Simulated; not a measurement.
**WGe (septet): one geometry, many settings**

What do other methods and options give for WGe (septet) at this geometry, and how long do they take?

Program: an electronic-structure code, Gaussian basis. Level of theory: the settings change from run to run. These are calculated values, not measurements.

15 further runs of the same task are left out: 3 for a known fault of the program, 4 that didn't finish, 8 set aside as unsound or not needed. Runs told in other sessions of the task aren't counted.

### Step 1. The system

The geometry is a PBE0/def2-TZVP stationary point (not a proven minimum) of the parent state, kept for this charge and spin. No spin-orbit coupling is included. Elements past krypton take def2 core potentials. The filled d shell of Ge may be among the frozen orbitals whatever the setting's name suggests.

2 atoms, charge 0, spin multiplicity 7.

Atoms are counted from 1 here; the program's logs count them from 0.

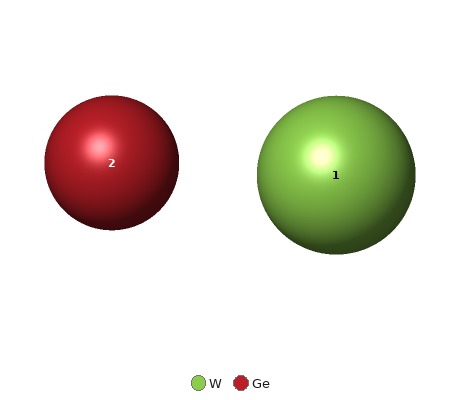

The geometry (tungsten green, germanium red); atoms are numbered from 1 in the order of the file.

### Step 2. CCSD(T) on ROHF/def2-mTZVP

Input file in.yaml:

```yaml
crystal:
  periodic: [false, false, false]
  atoms:
    - {symbol: W, position_ang: [0.000000, 0.000000, 0.000000]}
    - {symbol: Ge, position_ang: [0.000000, 0.000000, 2.413000]}
basis:
  gaussian: {orbitals: def2-mTZVP}
magnetization: {spin_polarized: false, initial_magnetization: 6}
correlation: {method: ccsd_t, electrons: outside_noble_gas}
scf: {lower_state_search: off}
```

The run is started by

```sh
> dft run in.yaml --threads 1 --pin off --events-out ev --progress --plain --max-ram 2393MiB
```

The program printed, cut to the lines that bear on the results:

```text
Functional definition: HF
  name "HF"
  cite "Fock, Z. Phys. 61, 126 (1930) doi:10.1007/BF01340294"
  parent pbe
[...]
748 factors; integrals over basis functions are off by at most 2.6e-4 eV
[...]
mean field -58277.09929737 eV, -2141.6438975416 hartree, gradient 2.6e-6 eV, S^2 12.000000; 0 other end points of the search recorded, 0 dependent functions left out
18 core orbitals not correlated: weight in the atoms' cores, before any rotation towards them, 0.999 or more for the frozen orbitals, at most 0.001 for the correlated occupied ones
reference -58277.09929737 eV, -2141.6438975416 hartree; 8, 2 occupied and 46, 52 virtual orbitals, 748 factors
second order -3.02920771 eV of doubles, -0.05950700 eV of singles
cycle   1  -3.46355893 eV  change   -3.7e-1 eV  update   9.8e-2
[...]
cycle  15  -3.79605467 eV  change   -4.1e-6 eV  update   8.4e-6
perturbative correction -0.20414121 eV, -0.0075020509 hartree
Total energy: -58281.09949325 eV, -2141.7909020288 hartree
Checks for a lower state left out: stability, starts, cluster_reference, orbital_swaps, neighbouring_geometries, increment
```

It took 4.1 s on 1 thread of Intel Xeon Platinum 8259CL at 2.50GHz, shared host.

From the report: correlation -4.0002 eV; T1 0.053; largest double amplitude 0.07.

### Step 3. CCSD on UHF/def2-SVP

Input file in.yaml:

```yaml
crystal:
  periodic: [false, false, false]
  atoms:
    - {symbol: W, position_ang: [0.000000, 0.000000, 0.000000]}
    - {symbol: Ge, position_ang: [0.000000, 0.000000, 2.413000]}
basis:
  gaussian: {orbitals: def2-SVP}
magnetization: {spin_polarized: true, initial_magnetization: 6}
correlation: {method: ccsd, electrons: outside_noble_gas, diis_vectors: 12}
output: {forces: true}
```

Launched as before.

The program printed, cut to the lines that bear on the results:

```text
Functional definition: HF
  name "HF"
  cite "Fock, Z. Phys. 61, 126 (1930) doi:10.1007/BF01340294"
  parent pbe
[...]
630 factors; integrals over basis functions are off by at most 4.4e-4 eV
[...]
mean field -58270.58709463 eV, -2141.4045785050 hartree, gradient 2.9e-6 eV, S^2 12.524897; 28 other end points of the search recorded, 0 dependent functions left out
determinant -58270.58709463 eV, -2141.4045785050 hartree, with singles and doubles -58274.80371031 eV, -2141.5595362734 hartree
determinant -58270.50681554 eV, -2141.4016283031 hartree, with singles and doubles -58274.93724774 eV, -2141.5644436832 hartree
determinant -58270.48733473 eV, -2141.4009123964 hartree, with singles and doubles -58274.44193033 eV, -2141.5462411041 hartree
determinant -58269.77485496 eV, -2141.3747292480 hartree, with singles and doubles -58273.69106929 eV, -2141.5186474699 hartree
[...]
determinant -58270.50681554 eV, -2141.4016283031 hartree, with singles and doubles -58274.94346485 eV, -2141.5646721577 hartree
determinant -58270.48733473 eV, -2141.4009123964 hartree, with singles and doubles -58274.47853281 eV, -2141.5475862205 hartree
[...]
18 core orbitals not correlated: weight in the atoms' cores, before any rotation towards them, 0.999 or more for the frozen orbitals, at most 0.001 for the correlated occupied ones
reference -58270.50681555 eV, -2141.4016283035 hartree; 8, 2 occupied and 38, 44 virtual orbitals, 630 factors
second order -3.72079011 eV of doubles, -0.00000000 eV of singles
cycle   1  -4.43664763 eV  change    1.7e-6 eV  update   4.2e-6
[...]
cycle   4  -4.43664511 eV  change    2.4e-7 eV  update   1.0e-6
[...]
Total energy: -58274.94346067 eV, -2141.5646720041 hartree
Atom 0 at     0.000000     0.000000     0.000000 Å, force    -0.000000     0.000000    -2.426496 eV/Å
Atom 1 at     0.000000     0.000000     2.413000 Å, force     0.000000    -0.000000     2.426496 eV/Å
Dipole moment:     0.000000    -0.000000    -0.440890 e Å
```

Run time: 1.8 min. Hardware: 1 thread of Intel Xeon Platinum 8259CL at 2.50GHz, shared host.

From the report: ⟨S²⟩ of the determinant 12.169 (pure septet: 12.00); correlation -4.4366 eV; T1 0.053; largest double amplitude 0.07.

### Step 4. BCCD(T) on ROHF/def2-SVP

Input file in.yaml:

```yaml
crystal:
  periodic: [false, false, false]
  atoms:
    - {symbol: W, position_ang: [0.000000, 0.000000, 0.000000]}
    - {symbol: Ge, position_ang: [0.000000, 0.000000, 2.413000]}
basis:
  gaussian: {orbitals: def2-SVP}
magnetization: {spin_polarized: false, initial_magnetization: 6}
correlation: {method: bccd_t, electrons: outside_noble_gas, diis_vectors: 1}
accuracy: high
```

Launched as before.

The program printed, cut to the lines that bear on the results:

```text
Functional definition: HF
  name "HF"
  cite "Fock, Z. Phys. 61, 126 (1930) doi:10.1007/BF01340294"
  parent pbe
[...]
1175 factors; integrals over basis functions are off by at most 4.3e-9 eV
[...]
mean field -58270.19459641 eV, -2141.3901544617 hartree, gradient 6.0e-8 eV, S^2 12.000000; 29 other end points of the search recorded, 0 dependent functions left out
[...]
determinant -58270.19459641 eV, -2141.3901544617 hartree, with singles and doubles -58274.85657347 eV, -2141.5614789584 hartree
determinant -58269.38976228 eV, -2141.3605773530 hartree, with singles and doubles -58273.86925397 eV, -2141.5251956361 hartree
determinant -58269.23860949 eV, -2141.3550225902 hartree, with singles and doubles -58273.80249106 eV, -2141.5227421446 hartree
determinant -58269.11945089 eV, -2141.3506435924 hartree, with singles and doubles -58274.31404429 eV, -2141.5415413788 hartree
[...]
determinant -58267.04991859 eV, -2141.2745896834 hartree, with singles and doubles -58271.92672782 eV, -2141.4538091168 hartree
determinant -58270.19459641 eV, -2141.3901544617 hartree, with singles and doubles -58274.86226429 eV, -2141.5616880925 hartree
determinant -58269.11945089 eV, -2141.3506435924 hartree, with singles and doubles -58274.34345988 eV, -2141.5426223819 hartree
unrestricted determinant -58270.58715943 eV, -2141.4045808866 hartree, S^2 12.5249
18 core orbitals not correlated: weight in the atoms' cores, before any rotation towards them, 0.999 or more for the frozen orbitals, at most 0.001 for the correlated occupied ones
reference -58270.19459641 eV, -2141.3901544617 hartree; 8, 2 occupied and 38, 44 virtual orbitals, 1175 factors
second order -3.96246626 eV of doubles, -0.06363240 eV of singles
cycle   1  -4.65052514 eV  change    1.7e-2 eV  update   2.2e-2
[...]
cycle  61  -4.65020897 eV  change  -1.9e-10 eV  update   1.1e-9
perturbative correction -0.23008030 eV, -0.0084552953 hartree
Total energy: -58275.07488569 eV, -2141.5695017846 hartree
```

Wall time 2.3 min (1 thread of Intel Xeon Platinum 8259CL at 2.50GHz, shared host); peak memory 0.31 GiB.

From the report: correlation -4.8803 eV; largest double amplitude 0.07.

### Step 5. All runs side by side

| level | correlated | functions | energy (eV) | time |
| --- | --- | --- | --- | --- |
| CCSD(T) on ROHF/def2-mTZVP | outside noble gas | 72 | -58281.0995 | 4.1 s |
| CCSD on UHF/def2-SVP | outside noble gas | 64 | -58274.9435 | 1.8 min |
| BCCD(T) on ROHF/def2-SVP | outside noble gas | 64 | -58275.0749 | 2.3 min |

### Step 6. Summary of results

```
quantity                              value
    runs                                  3
quickest  CCSD(T) on ROHF/def2-mTZVP, 4.1 s
 slowest  BCCD(T) on ROHF/def2-SVP, 2.3 min
```

What this shows: Total energies in different bases, with other cores or another treatment of relativity can't be set against each other. «valence» and «outside noble gas» are the program's key words; the logs give how many orbitals each freezes, and for Ga to Kr the 3d shell needn't follow the word's plain sense. BCCD(T) on ROHF/def2-SVP took 34 times as long as CCSD(T) on ROHF/def2-mTZVP; the jobs differ in more than the method.
